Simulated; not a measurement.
**NaSe (quartet): one geometry, many settings**

Aim: run NaSe (quartet) at one geometry under a spread of methods and options, and see what each costs and gives.

The runs use an electronic-structure code, Gaussian basis; the settings change from run to run.

33 further runs of the same task are left out: 12 for a known fault of the program, 11 that didn't finish, 10 set aside as unsound or not needed.

## (1) The system

The geometry is a PBE0/def2-TZVPD stationary point (not a proven minimum) of the parent state, kept for this charge and spin. No spin-orbit coupling is included. The filled d shell of Se may be among the frozen orbitals whatever the setting's name suggests; the logs give the count.

2 atoms, charge 0, spin multiplicity 4.

Atoms are counted from 1 here; the program's logs count them from 0.

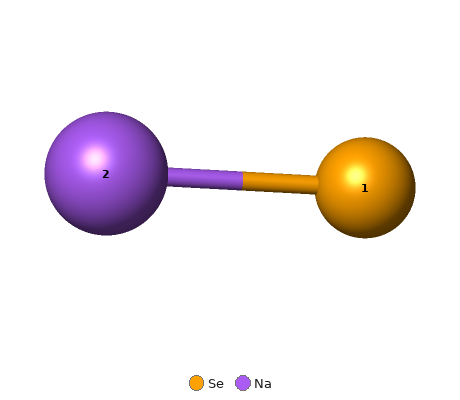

The geometry (selenium orange, sodium purple); atoms are numbered from 1 in the order of the file.

## (2) MP2 on UHF/def2-SVPD

in.yaml reads:

```yaml
crystal:
  periodic: [false, false, false]
  atoms:
    - {symbol: Se, position_ang: [0.000000, 0.000000, 0.000000]}
    - {symbol: Na, position_ang: [0.000000, 0.000000, 2.781000]}
basis:
  gaussian: {orbitals: def2-SVPD}
magnetization: {spin_polarized: true, initial_magnetization: 3}
correlation: {method: mp2, electrons: outside_noble_gas}
output: {forces: true}
```

Command:

```sh
$ dft run in.yaml --threads 1 --pin off --events-out ev --progress --plain --max-ram 2393MiB
```

The program printed:

```text
Functional definition: HF
  name "HF"
  cite "Fock, Z. Phys. 61, 126 (1930) doi:10.1007/BF01340294"
  parent pbe
  exchange = exact_x
  correlation = 0
550 factors; integrals over basis functions are off by at most 6.5e-4 eV
mean field evaluation 1: about -69696.3982 eV, gradient 5.2e0 eV
mean field evaluation 2: about -69696.4133 eV, gradient 5.2e0 eV
mean field evaluation 4: about -69696.9154 eV, gradient 1.2e0 eV
mean field evaluation 8: about -69696.9385 eV, gradient 2.8e-2 eV
mean field evaluation 16: about -69696.9386 eV, gradient 1.2e-6 eV
mean field evaluation 32: about -69696.5548 eV, gradient 6.6e-1 eV
mean field evaluation 64: about -69696.8355 eV, gradient 5.2e-1 eV
mean field evaluation 96: about -69696.5546 eV, gradient 4.1e-1 eV
mean field -69696.93863485 eV, -2561.3152525491 hartree, gradient 1.6e-6 eV, S^2 3.758644; 12 other end points of the search recorded, 0 dependent functions left out
19 core orbitals not correlated: weight in the atoms' cores, before any rotation towards them, 1.000 or more for the frozen orbitals, at most 0.000 for the correlated occupied ones
reference -69696.93863485 eV, -2561.3152525491 hartree; 5, 2 occupied and 35, 38 virtual orbitals, 550 factors
second order -2.18111713 eV of doubles, -0.00000000 eV of singles
the calculation of the forces begins
Total energy: -69699.11975198 eV, -2561.3954071252 hartree
Atom 0 at     0.000000     0.000000     0.000000 Å, force     0.000000    -0.000000    -0.867105 eV/Å
Atom 1 at     0.000000     0.000000     2.781000 Å, force    -0.000000     0.000000     0.867105 eV/Å
Dipole moment:     0.000000     0.000000    -0.721834 e Å
```

Wall time 6.5 s (1 thread of Arm Neoverse N1, shared host).

From the report: ⟨S²⟩ of the determinant 3.759 (pure quartet: 3.75).

## (3) CCSD(T)/x2c-TZVPPall

in.yaml reads:

```yaml
crystal:
  periodic: [false, false, false]
  atoms:
    - {symbol: Se, position_ang: [0.000000, 0.000000, 0.000000]}
    - {symbol: Na, position_ang: [0.000000, 0.000000, 2.781000]}
basis:
  gaussian: {orbitals: x2c-TZVPPall}
magnetization: {spin_polarized: true, initial_magnetization: 3}
hamiltonian: {xc: {name: B3LYP}}
correlation: {method: ccsd_t, electrons: outside_noble_gas}
```

Launched as before.

The program printed (excerpt; [...] marks lines left out):

```text
Functional definition: B3LYP
  name "B3LYP"
  cite "Stephens, Devlin, Chabalowski & Frisch, J. Phys. Chem. 98, 11623 (1994) doi:10.1021/j100096a001"
  cite "Becke, Phys. Rev. A 38, 3098 (1988) doi:10.1103/PhysRevA.38.3098"
  cite "Lee, Yang & Parr, Phys. Rev. B 37, 785 (1988) doi:10.1103/PhysRevB.37.785"
  cite "Vosko, Wilk & Nusair, Can. J. Phys. 58, 1200 (1980) doi:10.1139/p80-159"
[...]
612 factors; integrals over basis functions are off by at most 8.4e-4 eV
[...]
mean field -70541.76219751 eV, -2592.3619458346 hartree, gradient 8.7e-6 eV, S^2 3.752511; 2 other end points of the search recorded, 0 dependent functions left out
19 core orbitals not correlated: weight in the atoms' cores, before any rotation towards them, 1.000 or more for the frozen orbitals, at most 0.000 for the correlated occupied ones
reference -70480.69189252 eV, -2590.1176535214 hartree; 5, 2 occupied and 56, 59 virtual orbitals, 612 factors
second order -2.89182021 eV of doubles, -0.11874764 eV of singles
cycle   1  -3.36886404 eV  change   -3.6e-1 eV  update   4.2e-2
[...]
cycle  10  -3.47563295 eV  change   -1.3e-6 eV  update   3.3e-6
perturbative correction -0.11105028 eV, -0.0040810224 hartree
Total energy: -70484.27857575 eV, -2590.2494616990 hartree
Relativity: scalar
```

It took 9.5 s on 1 thread of Arm Neoverse N1, shared host.

From the report: ⟨S²⟩ of the determinant 3.753 (pure quartet: 3.75); correlation -3.5867 eV; T1 0.022; largest double amplitude 0.03. The orbitals are Kohn-Sham ones, so correlation energy and T1 don't compare with those on Hartree-Fock orbitals.

## (4) MP2 on ROHF/def2-SVP

in.yaml reads:

```yaml
crystal:
  periodic: [false, false, false]
  atoms:
    - {symbol: Se, position_ang: [0.000000, 0.000000, 0.000000]}
    - {symbol: Na, position_ang: [0.000000, 0.000000, 2.781000]}
basis:
  gaussian: {orbitals: def2-SVP}
magnetization: {spin_polarized: false, initial_magnetization: 3}
correlation: {method: mp2, electrons: all}
```

Same command.

The program printed (excerpt; [...] marks lines left out):

```text
Functional definition: HF
  name "HF"
  cite "Fock, Z. Phys. 61, 126 (1930) doi:10.1007/BF01340294"
  parent pbe
[...]
442 factors; integrals over basis functions are off by at most 4.1e-4 eV
[...]
mean field -69696.78086009 eV, -2561.3094544336 hartree, gradient 1.5e-6 eV, S^2 3.750000; 9 other end points of the search recorded, 0 dependent functions left out
[...]
reference -69696.78086009 eV, -2561.3094544336 hartree; 24, 21 occupied and 23, 26 virtual orbitals, 442 factors
second order -6.29333561 eV of doubles, -0.07490514 eV of singles
Total energy: -69703.14910085 eV, -2561.5434829648 hartree
```

Run time: 4.1 s. Hardware: 1 thread of Arm Neoverse N1, shared host.

## (5) NEVPT2(7,7)/cc-pVDZ

in.yaml reads:

```yaml
crystal:
  periodic: [false, false, false]
  atoms:
    - {symbol: Se, position_ang: [0.000000, 0.000000, 0.000000]}
    - {symbol: Na, position_ang: [0.000000, 0.000000, 2.781000]}
basis:
  gaussian: {orbitals: cc-pVDZ}
magnetization: {spin_polarized: false, initial_magnetization: 3}
hamiltonian: {pseudopotentials: {relativity: none}}
correlation: {method: sc_nevpt2, electrons: outside_noble_gas, active_space: {window: {electrons: 7, orbitals: 7}}}
scf: {lower_state_search: light}
output: {forces: true}
```

The command is unchanged.

The program printed (excerpt; [...] marks lines left out):

```text
Functional definition: HF
  name "HF"
  cite "Fock, Z. Phys. 61, 126 (1930) doi:10.1007/BF01340294"
  parent pbe
[...]
496 factors; integrals over basis functions are off by at most 2.5e-4 eV
[...]
mean field -69705.68178050 eV, -2561.6365572254 hartree, gradient 2.7e-6 eV, S^2 3.750000; 10 other end points of the search recorded, 0 dependent functions left out
reference -69705.68178050 eV, -2561.6365572254 hartree; 24, 21 occupied and 21, 24 virtual orbitals, 496 factors
state -69706.38823911 eV, -2561.6625191004 hartree
state -69706.38823911 eV, -2561.6625191004 hartree; corrected -69707.82301747 eV, -2561.7152462327 hartree
[...]
Total energy: -69707.82301747 eV, -2561.7152462327 hartree
Atom 0 at     0.000000     0.000000     0.000000 Å, force     0.000000     0.000000    -0.884055 eV/Å
Atom 1 at     0.000000     0.000000     2.781000 Å, force    -0.000000    -0.000000     0.884055 eV/Å
Dipole moment:    -0.000000    -0.000000    -0.721262 e Å
```

Wall time 13 s (1 thread of Arm Neoverse N1, shared host).

From the report: 128 determinants; active occupations 1.99, 1.98, 1.00, 1.00, 1.00, 0.01, 0.01.

## (6) CCSD on ROHF/aug-cc-pVDZ

in.yaml reads:

```yaml
crystal:
  periodic: [false, false, false]
  atoms:
    - {symbol: Se, position_ang: [0.000000, 0.000000, 0.000000]}
    - {symbol: Na, position_ang: [0.000000, 0.000000, 2.781000]}
basis:
  gaussian: {orbitals: aug-cc-pVDZ}
magnetization: {spin_polarized: false, initial_magnetization: 3}
hamiltonian: {pseudopotentials: {relativity: none}}
correlation: {method: ccsd, electrons: outside_noble_gas}
output: {forces: true}
```

The command is unchanged.

The program printed (excerpt; [...] marks lines left out):

```text
Functional definition: HF
  name "HF"
  cite "Fock, Z. Phys. 61, 126 (1930) doi:10.1007/BF01340294"
  parent pbe
[...]
662 factors; integrals over basis functions are off by at most 6.3e-4 eV
[...]
mean field -69705.73466267 eV, -2561.6385006093 hartree, gradient 5.3e-6 eV, S^2 3.750000; 17 other end points of the search recorded, 0 dependent functions left out
[...]
determinant -69705.73466267 eV, -2561.6385006093 hartree, with singles and doubles -69708.43246778 eV, -2561.7376431184 hartree
determinant -69705.36355658 eV, -2561.6248627118 hartree, with singles and doubles -69708.06925339 eV, -2561.7242952357 hartree
determinant -69704.18773896 eV, -2561.5816522115 hartree, with singles and doubles -69706.88586407 eV, -2561.6808064802 hartree
determinant -69703.80834664 eV, -2561.5677098007 hartree, with singles and doubles -69706.58539955 eV, -2561.6697646127 hartree
[...]
determinant -69705.73466267 eV, -2561.6385006093 hartree, with singles and doubles -69708.44409537 eV, -2561.7380704244 hartree
determinant -69705.36355658 eV, -2561.6248627118 hartree, with singles and doubles -69708.08007773 eV, -2561.7246930230 hartree
19 core orbitals not correlated: weight in the atoms' cores, before any rotation towards them, 1.000 or more for the frozen orbitals, at most 0.000 for the correlated occupied ones
reference -69705.73466267 eV, -2561.6385006093 hartree; 5, 2 occupied and 39, 42 virtual orbitals, 662 factors
second order -2.19342026 eV of doubles, -0.06910008 eV of singles
cycle   1  -2.70943113 eV  change    1.6e-6 eV  update   3.7e-6
[...]
cycle   5  -2.70943143 eV  change   -4.9e-8 eV  update   1.1e-7
[...]
Total energy: -69708.44409410 eV, -2561.7380703778 hartree
Atom 0 at     0.000000     0.000000     0.000000 Å, force    -0.000000    -0.000000    -0.881858 eV/Å
Atom 1 at     0.000000     0.000000     2.781000 Å, force     0.000000    -0.000000     0.881858 eV/Å
Dipole moment:     0.000000     0.000000    -0.664530 e Å
```

Wall time 32 s (1 thread of Arm Neoverse N1, shared host).

From the report: correlation -2.7094 eV; T1 0.021; largest double amplitude 0.04.

## (7) CCSD(T) on UHF/def2-TZVP

in.yaml reads:

```yaml
crystal:
  periodic: [false, false, false]
  atoms:
    - {symbol: Se, position_ang: [0.000000, 0.000000, 0.000000]}
    - {symbol: Na, position_ang: [0.000000, 0.000000, 2.781000]}
basis:
  gaussian: {orbitals: def2-TZVP, fitting: {mean_field: def2-universal-jkfit}}
magnetization: {spin_polarized: true, initial_magnetization: 3}
correlation: {method: ccsd_t, electrons: outside_noble_gas}
output: {forces: true}
```

The command is unchanged.

The program printed (excerpt; [...] marks lines left out):

```text
Functional definition: HF
  name "HF"
  cite "Fock, Z. Phys. 61, 126 (1930) doi:10.1007/BF01340294"
  parent pbe
[...]
378 factors; integrals over basis functions are off by at most 3.8e-1 eV
[...]
mean field -69706.56411305 eV, -2561.6689823483 hartree, gradient 2.7e-6 eV, S^2 3.760669; 17 other end points of the search recorded, 0 dependent functions left out
determinant -69706.56411305 eV, -2561.6689823483 hartree, with singles and doubles -69709.89734456 eV, -2561.7914763469 hartree
determinant -69706.22105567 eV, -2561.6563752222 hartree, with singles and doubles -69709.55994777 eV, -2561.7790772438 hartree
determinant -69704.97544121 eV, -2561.6105997351 hartree, with singles and doubles -69708.30320208 eV, -2561.7328926915 hartree
determinant -69704.56561099 eV, -2561.5955387525 hartree, with singles and doubles -69707.89754957 eV, -2561.7179852365 hartree
[...]
determinant -69706.22105567 eV, -2561.6563752222 hartree, with singles and doubles -69709.56178491 eV, -2561.7791447575 hartree
19 core orbitals not correlated: weight in the atoms' cores, before any rotation towards them, 1.000 or more for the frozen orbitals, at most 0.000 for the correlated occupied ones
reference -69706.56411305 eV, -2561.6689823483 hartree; 5, 2 occupied and 56, 59 virtual orbitals, 378 factors
second order -2.79844282 eV of doubles, -0.00000000 eV of singles
cycle   1  -3.33239460 eV  change   -5.4e-7 eV  update   3.6e-6
[...]
cycle   5  -3.33239530 eV  change   -7.5e-8 eV  update   1.3e-7
perturbative correction -0.10885112 eV, -0.0040002050 hartree
[...]
Total energy: -69710.00535947 eV, -2561.7954458218 hartree
Atom 0 at     0.000000     0.000000     0.000000 Å, force     0.000000    -0.000000    -0.800458 eV/Å
Atom 1 at     0.000000     0.000000     2.781000 Å, force    -0.000000     0.000000     0.800458 eV/Å
Dipole moment:    -0.000000    -0.000000    -0.680890 e Å
```

Run time: 34 s. Hardware: 1 thread of Arm Neoverse N1, shared host; peak memory 0.26 GiB.

From the report: ⟨S²⟩ of the determinant 3.761 (pure quartet: 3.75); correlation -3.4412 eV; T1 0.017; largest double amplitude 0.03.

## (8) The runs in one table

```csv
level,correlated,functions,energy (eV),time
MP2 on UHF/def2-SVPD,outside noble gas,59,-69699.1198,6.5 s
CCSD(T)/x2c-TZVPPall (on B3LYP orbitals),outside noble gas,80,-70484.2786,9.5 s
MP2 on ROHF/def2-SVP,all,47,-69703.1491,4.1 s
"NEVPT2(7,7)/cc-pVDZ",outside noble gas,45,-69707.8230,13 s
CCSD on ROHF/aug-cc-pVDZ,outside noble gas,63,-69708.4441,32 s
CCSD(T) on UHF/def2-TZVP,outside noble gas,80,-69710.0054,34 s
```

## (9) Results

| quantity | value |
| --- | --- |
| runs | 6 |
| quickest | MP2 on ROHF/def2-SVP, 4.1 s |
| slowest | CCSD(T) on UHF/def2-TZVP, 34 s |

**Reading.** Total energies in different bases, with other cores or another treatment of relativity can't be set against each other. CCSD(T) on UHF/def2-TZVP took 8 times as long as MP2 on ROHF/def2-SVP; the jobs differ in more than the method.
